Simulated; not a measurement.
**Single-point calculation of Al3Ru3H**

System: Al3Ru3H (slab, 7 atoms in the cell).
Method: DFT, PBEsol, plane waves, PAW, Ueff = 2 eV on Ru d, no spin polarisation.

The structure derives from an entry of the Crystallography Open Database. Figures and captions count atoms from 1; the log counts them from 0 in places.

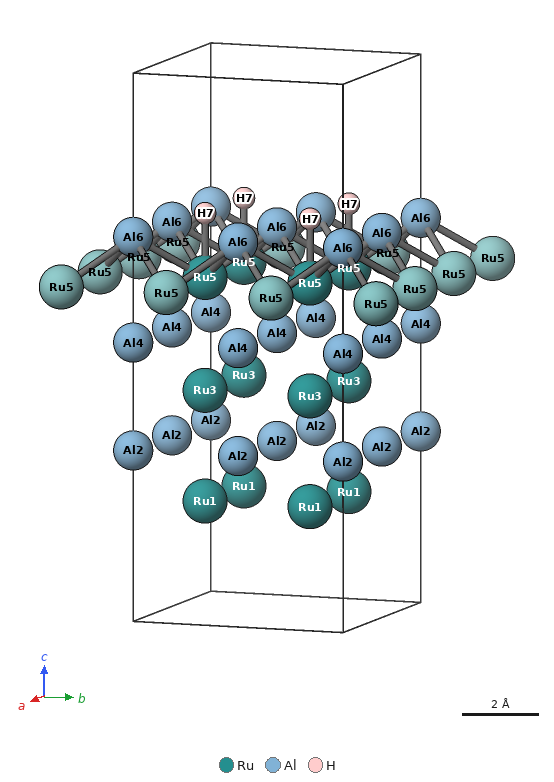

**Figure 1.** The structure as given in the input (ball-and-stick view of the 2 × 2 repeat of the cell, with the vacuum cut short, seen slightly off an axis; neighbours outside the cell are drawn fainter; atoms are numbered from 1 in the order of the input).

The input
```yaml
crystal:
  lattice:
    - [2.9764078227, 0.0, 0.0]
    - [0.0, 2.9764078227, 0.0]
    - [0.0, 0.0, 26.4410195568]
  atoms:
    - { symbol: Ru, position: [0.5, 0.5, 0.3214702059] }
    - { symbol: Al, position: [0.0, 0.0, 0.3777541139] }
    - { symbol: Ru, position: [0.5, 0.5, 0.4340380218] }
    - { symbol: Al, position: [0.0, 0.0, 0.4874481488] }
    - { symbol: Ru, position: [0.5, 0.5, 0.5488155043] }
    - { symbol: Al, position: [0.0, 0.0, 0.59489448] }
    - { symbol: H, position: [0.5, 0.5, 0.6141571976] }
basis:
  ecutwfc: 420
kpoints:
  mp_grid: { grid: [10, 10, 1] }
hamiltonian:
  xc: pbesol
  hubbard: { sites: [{ species: Ru, l: d, u_eff: 2.0 }], double_counting: amf }
scf:
  occupations: { method: gaussian, width: 0.1 }
output:
  forces: true
  eigenvalues: true
efield:
  axis: 3
  dipole_correction: true
  ramp_width: 0.04
```

Command:
```bash
dft run input.yaml --threads 1 --pin off --max-ram 2560MiB --backend cpu --events-out ev --progress --plain --runs-dir out
```

What the program printed
```
Ru: projections on atomic orbitals take those of the free atom [Ar 3d10] 4s2 4p6 4d7 5s1, of charge +0.00 (hamiltonian.pseudopotentials.projection_atoms); the dataset's partial waves leave at most 8.1e-6 of an orbital's norm unspanned inside its sphere
Al: projections on atomic orbitals take those of the free atom [Ne] 3s2 3p1, of charge +0.00 (hamiltonian.pseudopotentials.projection_atoms); the dataset's partial waves leave at most 3.3e-8 of an orbital's norm unspanned inside its sphere
H: projections on atomic orbitals take those of the free atom 1s1, of charge +0.00 (hamiltonian.pseudopotentials.projection_atoms); the dataset's partial waves leave at most 1.2e-11 of an orbital's norm unspanned inside its sphere
Engine: dft, x86_64-unknown-linux-gnu
Pseudopotentials: kind: paw
Pseudopotential: Ru, paw, valence charge 16, recommended cutoff 420 eV (normal), Ru.paw
Pseudopotential: Al, paw, valence charge 3, recommended cutoff 420 eV (normal), Al.paw
Pseudopotential: H, paw, valence charge 1, recommended cutoff 420 eV (normal), H.paw
Functional definition: PBEsol
  exchange = pbesol_x
  correlation = pbesol_c
Crystal: 7 atoms, lattice volume = 234.241 Å³
Basis set: ecut = 420 eV, 4453 PW (Γ), exchange–correlation on 40×40×360 points (8 copies of the dense FFT grid, shifted against one another)
Bands: 36, of which v1, the nominal top of the filled ones, is band 29 counted from 1 (28 counted from 0)
Symmetry: 8 space group operations
Space group: P4mm (ITA 99), of the structure as read, at distance tolerance 6.2e-5 Å
k-points: 21 of 100
Non-local potential: Ru, projectors of the file, l = 0: 3, l = 1: 2, l = 2: 2, l = 3: 1
Non-local potential: Al, projectors of the file, l = 0: 2, l = 1: 2, l = 2: 1
Non-local potential: H, projectors of the file, l = 0: 2, l = 1: 1
PAW form: soft (Blöchl's): semilocal exchange-correlation on the pseudo side does not see the compensation charge
PAW frozen core: Ru, regenerated for the run's functional, and the local potential with it (the file was generated under x = pbe(κ = 0.804, μ = 0.2195149727645171), c = pbe(β = 0.06672455060314922))
PAW frozen core: Al, regenerated for the run's functional, and the local potential with it (the file was generated under x = pbe(κ = 0.804, μ = 0.2195149727645171), c = pbe(β = 0.06672455060314922))
PAW one-centre angular grid: Ru, 590 points (default); XC on 64 Gauss nodes
PAW one-centre angular grid: Al, 110 points (default); XC on 64 Gauss nodes
PAW one-centre angular grid: H, 110 points (default); XC on 64 Gauss nodes
Initial density: superposition of atomic densities (neutral atoms: chi_scale 0, normalization atom)
Initial wavefunctions: pseudopotential atomic-orbital guess
Functional: x = pbesol(κ = 0.804, μ = 0.12345679012345678), c = pbesol(β = 0.046)
SCF iter   1: F=—  HF=-19043.915766 eV  |F-HF|=—  |Δ(HF+E_count)|=         —  Δρ=6.23e-2  dr2=3.14e1  ethr=3.10e-3  p=0.000 e·Å  D=5.23e-7 V/Å  ΔV_dip=-0.00 eV  dr2_dipole=1.33e-2  V_vac-E_F(+/−)=6.78/6.78 eV  ⟨swp⟩=10.2  Hψ=4241  notcnv=0
efield: sawtooth ramp at fractional position 0.9478 (placed from the atoms, in the widest stretch of the axis that holds none; the zero of the levels goes with the place), width 0.0400; the density the first Hamiltonian is built on has a dipole p = 0.000 e·Å; the dipole correction subtracts the counter field D = 5.23e-7 V/Å, which shifts the + side's vacuum level by -0.00 eV against the − side's; the planar-averaged density in the ramp window peaks in size at 1.1e-6 e/Å³
preconditioner: auto → LDOS  [metal: Δε(μ)=0.058 eV  Ē_g=6.410 eV  σ=0.100 eV  W_gap=0.31  n_scr=30 (ndim 8)  ℏωp=14.1 eV  f_vac=0.570  D(μ)=4.11/eV (n_scr^D=14)  β→1.0]
SCF iter   2: F=—  HF=-19248.815073 eV  |F-HF|=—  |Δ(HF+E_count)|=    2.05e2  Δρ=3.07e-1  dr2=1.64e4  ethr=3.10e-3  p=1.201 e·Å  D=9.28e-1 V/Å  ΔV_dip=-24.54 eV  dr2_dipole=1.62e4  V_vac-E_F(+/−)=-12.81/11.73 eV  ⟨swp⟩=27.9  Hψ=16738  notcnv=0  defer=52  recentre
SCF iter   3: F=—  HF=-19043.092816 eV  |F-HF|=—  |Δ(HF+E_count)|=    2.06e2  Δρ=5.56e-2  dr2=2.43e1  ethr=3.10e-3  p=-0.009 e·Å  D=-7.07e-3 V/Å  ΔV_dip=0.19 eV  dr2_dipole=2.69e-1  V_vac-E_F(+/−)=7.18/6.98 eV  ⟨swp⟩=15.0  Hψ=8852  notcnv=0  defer=39
SCF iter   4: F=—  HF=-19042.313917 eV  |F-HF|=—  |Δ(HF+E_count)|=   7.79e-1  Δρ=4.87e-2  dr2=1.96e1  ethr=3.10e-3  p=-0.113 e·Å  D=-8.76e-2 V/Å  ΔV_dip=2.32 eV  dr2_dipole=6.76e-1  V_vac-E_F(+/−)=9.18/6.86 eV  ⟨swp⟩=2.6  Hψ=1036  notcnv=0  defer=38
SCF iter   5: F=—  HF=-19041.054948 eV  |F-HF|=—  |Δ(HF+E_count)|=    1.26e0  Δρ=3.71e-2  dr2=1.92e1  ethr=3.10e-3  p=-0.213 e·Å  D=-1.65e-1 V/Å  ΔV_dip=4.36 eV  dr2_dipole=8.53e0  V_vac-E_F(+/−)=11.24/6.86 eV  ⟨swp⟩=5.7  Hψ=1758  notcnv=0  defer=44
SCF iter   6: F=—  HF=-19041.090845 eV  |F-HF|=—  |Δ(HF+E_count)|=   3.59e-2  Δρ=3.22e-2  dr2=2.33e1  ethr=3.10e-3  p=-0.599 e·Å  D=-4.63e-1 V/Å  ΔV_dip=12.24 eV  dr2_dipole=1.27e1  V_vac-E_F(+/−)=18.25/6.08 eV  ⟨swp⟩=6.2  Hψ=1930  notcnv=0  defer=37
SCF iter   7: F=—  HF=-19040.851329 eV  |F-HF|=—  |Δ(HF+E_count)|=   2.40e-1  Δρ=1.53e-2  dr2=4.18e0  ethr=3.10e-3  p=-0.775 e·Å  D=-5.99e-1 V/Å  ΔV_dip=15.83 eV  dr2_dipole=3.19e0  V_vac-E_F(+/−)=21.31/5.64 eV  ⟨swp⟩=5.6  Hψ=1375  notcnv=0  defer=43
SCF iter   8: F=—  HF=-19040.541069 eV  |F-HF|=—  |Δ(HF+E_count)|=   3.10e-1  Δρ=1.46e-2  dr2=6.68e0  ethr=3.10e-3  p=-0.744 e·Å  D=-5.74e-1 V/Å  ΔV_dip=15.19 eV  dr2_dipole=5.57e0  V_vac-E_F(+/−)=20.10/5.07 eV  ⟨swp⟩=4.7  Hψ=1367  notcnv=0  defer=36
SCF iter   9: F=—  HF=-19040.278817 eV  |F-HF|=—  |Δ(HF+E_count)|=   2.62e-1  Δρ=7.63e-3  dr2=3.15e0  ethr=3.10e-3  p=-0.699 e·Å  D=-5.40e-1 V/Å  ΔV_dip=14.28 eV  dr2_dipole=3.28e0  V_vac-E_F(+/−)=18.77/4.66 eV  ⟨swp⟩=2.6  Hψ=884  notcnv=0  defer=36
SCF iter  10: F=—  HF=-19040.261268 eV  |F-HF|=—  |Δ(HF+E_count)|=   1.75e-2  Δρ=2.86e-2  dr2=5.30e1  ethr=3.10e-3  p=-0.343 e·Å  D=-2.65e-1 V/Å  ΔV_dip=7.01 eV  dr2_dipole=1.87e1  V_vac-E_F(+/−)=11.73/4.82 eV  ⟨swp⟩=6.4  Hψ=1616  notcnv=0  defer=38  recentre
SCF iter  11: F=—  HF=-19039.832375 eV  |F-HF|=—  |Δ(HF+E_count)|=   4.29e-1  Δρ=9.42e-3  dr2=3.72e0  ethr=3.10e-3  p=-0.504 e·Å  D=-3.89e-1 V/Å  ΔV_dip=10.30 eV  dr2_dipole=3.39e0  V_vac-E_F(+/−)=14.81/4.63 eV  ⟨swp⟩=6.4  Hψ=1435  notcnv=0  defer=38
SCF iter  12: F=—  HF=-19039.528461 eV  |F-HF|=—  |Δ(HF+E_count)|=   3.04e-1  Δρ=2.37e-2  dr2=3.26e1  ethr=3.10e-3  p=0.064 e·Å  D=4.93e-2 V/Å  ΔV_dip=-1.30 eV  dr2_dipole=1.64e1  V_vac-E_F(+/−)=3.31/4.63 eV  ⟨swp⟩=6.3  Hψ=1595  notcnv=0  defer=37  recentre
SCF iter  13: F=—  HF=-19039.230492 eV  |F-HF|=—  |Δ(HF+E_count)|=   2.98e-1  Δρ=5.04e-3  dr2=9.47e-1  ethr=3.10e-3  p=0.035 e·Å  D=2.68e-2 V/Å  ΔV_dip=-0.71 eV  dr2_dipole=3.84e-1  V_vac-E_F(+/−)=3.86/4.57 eV  ⟨swp⟩=3.4  Hψ=917  notcnv=0  defer=36
SCF iter  14: F=—  HF=-19039.248890 eV  |F-HF|=—  |Δ(HF+E_count)|=   1.84e-2  Δρ=7.36e-3  dr2=3.28e0  ethr=1.63e-3  p=0.063 e·Å  D=4.86e-2 V/Å  ΔV_dip=-1.28 eV  dr2_dipole=1.68e0  V_vac-E_F(+/−)=3.18/4.47 eV  ⟨swp⟩=2.2  Hψ=863  notcnv=0  defer=35  recentre
SCF iter  15: F=—  HF=-19039.227046 eV  |F-HF|=—  |Δ(HF+E_count)|=   2.18e-2  Δρ=2.26e-3  dr2=2.77e-1  ethr=1.63e-3  p=0.030 e·Å  D=2.31e-2 V/Å  ΔV_dip=-0.61 eV  dr2_dipole=1.46e-1  V_vac-E_F(+/−)=3.75/4.36 eV  ⟨swp⟩=3.3  Hψ=799  notcnv=0  defer=36
SCF iter  16: F=—  HF=-19039.224452 eV  |F-HF|=—  |Δ(HF+E_count)|=   2.59e-3  Δρ=8.83e-4  dr2=5.03e-3  ethr=4.78e-4  p=0.042 e·Å  D=3.25e-2 V/Å  ΔV_dip=-0.86 eV  dr2_dipole=2.45e-3  V_vac-E_F(+/−)=3.52/4.38 eV  ⟨swp⟩=2.5  Hψ=914  notcnv=0  defer=33
SCF iter  17: F=—  HF=-19039.225045 eV  |F-HF|=—  |Δ(HF+E_count)|=   5.93e-4  Δρ=6.90e-4  dr2=1.82e-2  ethr=8.68e-6  p=0.052 e·Å  D=4.00e-2 V/Å  ΔV_dip=-1.06 eV  dr2_dipole=8.86e-3  V_vac-E_F(+/−)=3.33/4.39 eV  ⟨swp⟩=2.3  Hψ=1051  notcnv=0  defer=32
SCF iter  18: F=—  HF=-19039.225192 eV  |F-HF|=—  |Δ(HF+E_count)|=   1.47e-4  Δρ=2.53e-4  dr2=7.61e-4  ethr=8.68e-6  p=0.050 e·Å  D=3.86e-2 V/Å  ΔV_dip=-1.02 eV  dr2_dipole=3.58e-4  V_vac-E_F(+/−)=3.35/4.38 eV  ⟨swp⟩=1.6  Hψ=755  notcnv=0  defer=32
SCF iter  19: F=—  HF=-19039.225320 eV  |F-HF|=—  |Δ(HF+E_count)|=   1.27e-4  Δρ=2.10e-4  dr2=6.56e-4  ethr=1.31e-6  p=0.050 e·Å  D=3.85e-2 V/Å  ΔV_dip=-1.02 eV  dr2_dipole=3.02e-4  V_vac-E_F(+/−)=3.35/4.37 eV  ⟨swp⟩=1.9  Hψ=804  notcnv=0  defer=32
SCF iter  20: F=—  HF=-19039.225333 eV  |F-HF|=—  |Δ(HF+E_count)|=   1.32e-5  Δρ=1.08e-4  dr2=2.19e-4  ethr=1.13e-6  p=0.050 e·Å  D=3.88e-2 V/Å  ΔV_dip=-1.03 eV  dr2_dipole=1.05e-4  V_vac-E_F(+/−)=3.35/4.37 eV  ⟨swp⟩=1.2  Hψ=761  notcnv=0  defer=31
SCF iter  21: F=—  HF=-19039.225346 eV  |F-HF|=—  |Δ(HF+E_count)|=   1.31e-5  Δρ=5.02e-5  dr2=3.13e-5  ethr=3.78e-7  p=0.050 e·Å  D=3.89e-2 V/Å  ΔV_dip=-1.03 eV  dr2_dipole=1.44e-5  V_vac-E_F(+/−)=3.34/4.37 eV  ⟨swp⟩=1.6  Hψ=843  notcnv=0  defer=31
SCF iter  22: F=—  HF=-19039.225202 eV  |F-HF|=—  |Δ(HF+E_count)|=   1.44e-4  Δρ=2.55e-5  dr2=9.82e-6  ethr=5.39e-8  p=0.050 e·Å  D=3.89e-2 V/Å  ΔV_dip=-1.03 eV  dr2_dipole=3.96e-6  V_vac-E_F(+/−)=3.34/4.37 eV  ⟨swp⟩=2.1  Hψ=915  notcnv=0  defer=31
SCF iter  23: F=—  HF=-19039.225203 eV  |F-HF|=—  |Δ(HF+E_count)|=   1.13e-6  Δρ=1.45e-5  dr2=1.82e-6  ethr=1.69e-8  p=0.050 e·Å  D=3.89e-2 V/Å  ΔV_dip=-1.03 eV  dr2_dipole=8.17e-7  V_vac-E_F(+/−)=3.34/4.37 eV  ⟨swp⟩=1.4  Hψ=759  notcnv=0  defer=31
SCF iter  24: F=—  HF=-19039.225203 eV  |F-HF|=—  |Δ(HF+E_count)|=   2.10e-7  Δρ=8.67e-6  dr2=5.57e-7  ethr=3.14e-9  p=0.050 e·Å  D=3.89e-2 V/Å  ΔV_dip=-1.03 eV  dr2_dipole=2.11e-7  V_vac-E_F(+/−)=3.34/4.37 eV  ⟨swp⟩=1.8  Hψ=863  notcnv=0  defer=31
SCF iter  25: F=-19039.225203 eV  HF=-19039.225203 eV  |F-HF|=6.73e-9  |Δ(HF+E_count)|=   2.80e-7  Δρ=4.49e-6  dr2=8.99e-8  ethr=1.72e-10  p=0.050 e·Å  D=3.89e-2 V/Å  ΔV_dip=-1.03 eV  dr2_dipole=2.53e-8  V_vac-E_F(+/−)=3.34/4.37 eV  ⟨swp⟩=27.0  Hψ=6600  notcnv=0
SCF 1 converged in 25 iterations: F = -19039.225203 eV  dr2 = 8.99e-8
  greatest PAW one-centre occupation: 0.999 electrons in one spin orbital (limit 2), on the Ru atom at site 0 (counted from 0), in its partial waves of l = 0
```

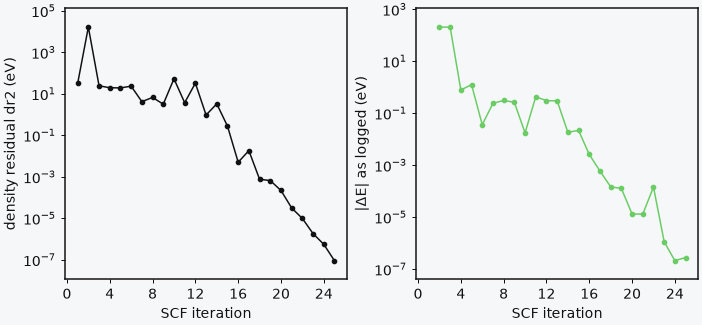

**Figure 2.** Convergence of the self-consistent field: density residual dr2 and size of the energy change against the SCF iteration. The residual falls unevenly and jumps up by a factor of two or more 5 times on the way down.

```
SCF converged after 25 iterations
Free energy (F): -19039.225203 eV
Harris-Foulkes:  -19039.225203 eV  (|F-HF|=6.73e-9)
Internal energy: -19039.192724 eV  (E = F + TS)
E sigma→0 (E₀):  -19039.208964 eV
Entropy (-TS):   -0.032479 eV (-4.640 meV/atom)
Fermi energy:    3.267514 eV
Dipole field:    D = 0.038716 V/Å  (p = 0.050118 e·Å, saw-weighted, corrected)
Work function:   Φ+ = 3.3477 eV   Φ− = 4.3715 eV
Levels:          The Fermi level and band energies are counted from a zero that moves with the ramp; work functions are not
--- Per-component energies (eV) ---
  E_band       = -1109.190170
  E_kinetic    = 1642.084528
  E_local      = -72093.272974  (includes V_loc(G=0)·N_el)
  E_nonlocal   = 1073.105488
  E_hartree    = 34885.738809
  E_xc         = -698.509165
  E_vxc        = -818.871020  (∫ρ·V_xc dr)
  E_hubbard    = -0.249888  (on-site DFT+U / exact-exchange correction)
  E_vhub       = -0.499772  (the Hubbard potential's part of the band-sum identity)
  E_paw        = -11567.187379  (= ΣΔE_a)
  E_vpaw       = -684.559506  (= ΣTr[D̂ρ^β])
  E_aug_tail   = -0.001639  (compensation charges beyond the density's cutoff)
  E_efield     = 0.000970  (sawtooth field / dipole correction)
  E_vefield    = 1.301600  (∫n·V_field dr)
  E_ewald      = 27718.281220
  E_core_change = 0.817305  (= ΣΔE_core)
  E_smearing   = -0.032479  (= −TS)
  E_closure    = -0.000000  (closes the sum)
  Σ components = -19039.225203   (vs F -19039.225203, Δ=0.00e0)
DFT+U double counting: amf (around mean field; hamiltonian.hubbard.double_counting)
--- Forces (eV/Å), atoms counted from 1 ---
  atom   1  Ru     0.00000000    -0.00000000     0.52553915
  atom   2  Al    -0.00000000    -0.00000000    -0.33007594
  atom   3  Ru    -0.00000000    -0.00000000    -0.15526799
  atom   4  Al    -0.00000000     0.00000000    -0.08676957
  atom   5  Ru    -0.00000000    -0.00000000    -0.00853337
  atom   6  Al    -0.00000000     0.00000000    -0.01814038
  atom   7  H      0.00000000     0.00000000     0.07329694
  max |Σ_I F_I| component: 4.88e-5 eV/Å
--- Band table (eV; the first three rows and the last of 21) ---
  k-point 0: bands = ["-69.2415", "-68.4560", "-68.4008", "-39.4410", "-39.2095", "-39.2095", "-38.6139", "-38.4092", "-38.4092", "-38.3785", "-38.3704", "-38.3704", "-7.5782", "-5.8209", "-4.2588", "-2.7299", "-0.9773", "-0.8877", "0.0318", "0.2817", "0.6547", "1.1634", "1.1634", "2.1243", "2.1243", "2.4222", "3.0269", "3.1742", "3.1742", "3.3291", "3.3855", "4.0746", "5.6674", "6.4073", "7.2350", "7.3815"]
  k-point 1: bands = ["-69.2399", "-68.4544", "-68.3993", "-39.4386", "-39.2312", "-39.2077", "-38.6115", "-38.4305", "-38.4073", "-38.3902", "-38.3765", "-38.3687", "-7.4077", "-5.6502", "-4.1308", "-2.5851", "-0.9279", "-0.8195", "0.0854", "0.3409", "0.7444", "1.0246", "1.1970", "1.8454", "2.1204", "2.2244", "2.8287", "3.1314", "3.1549", "3.2308", "3.6317", "3.9174", "5.8290", "6.5811", "7.3902", "7.5319"]
  k-point 2: bands = ["-69.2356", "-68.4502", "-68.3954", "-39.4324", "-39.2879", "-39.2028", "-38.6054", "-38.4862", "-38.4415", "-38.4025", "-38.3716", "-38.3644", "-6.9140", "-5.1581", "-3.7862", "-2.2374", "-0.8706", "-0.6829", "0.0727", "0.3808", "0.8739", "1.0656", "1.2847", "1.5122", "1.6524", "2.2462", "2.3096", "2.6509", "3.2576", "3.3485", "3.5457", "4.0528", "5.8009", "6.3300", "7.0487", "7.7036"]
  k-point 20: bands = ["-69.2076", "-68.4222", "-68.3689", "-39.4072", "-39.4072", "-39.3941", "-38.6037", "-38.6037", "-38.5670", "-38.5520", "-38.5520", "-38.3392", "-3.6101", "-2.6084", "-2.4812", "-1.7660", "-1.7660", "-0.7494", "-0.7494", "-0.5182", "0.7349", "0.7349", "1.1799", "2.6601", "2.6601", "3.1628", "4.2416", "4.3100", "4.7315", "4.7315", "4.8524", "5.0402", "5.0900", "6.8058", "7.2605", "7.2605"]
Occupation matrices written to [file]
```

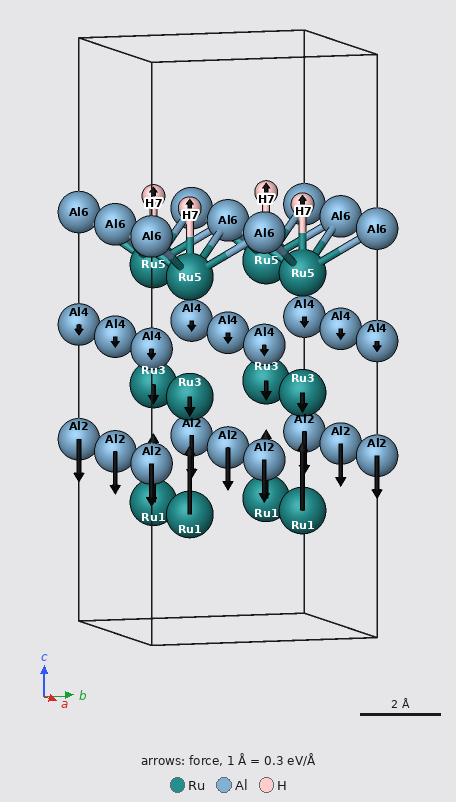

**Figure 3.** Forces on the atoms as black arrows (ball-and-stick view of the 2 × 2 repeat of the cell, with the vacuum cut short, seen slightly off an axis; atoms are numbered from 1 in the order of the input); the smallest are left out. The largest act on Ru1 (0.53 eV/Å); Al2 (0.33 eV/Å). The geometry is not a stationary point of this energy.

Key numbers

- outcome: converged
- electrons treated: 58
- free energy: −19039.2252 eV
- Fermi energy: 3.268 eV
- gap on the k-point mesh: none (metallic)
- largest force (length of the vector): 0.526 eV/Å
- hardware: 1 thread of Intel Xeon @ 2.70GHz, 189 GiB of memory available, shared host
- wall time: 48 s
- peak memory: 0.55 GiB

Notes

Settings chosen away from the usual ones: hamiltonian.hubbard set to {"sites": [{"species": "Ru", "l": "d", "u_eff": 2.0}], "double_counting": "amf"}.
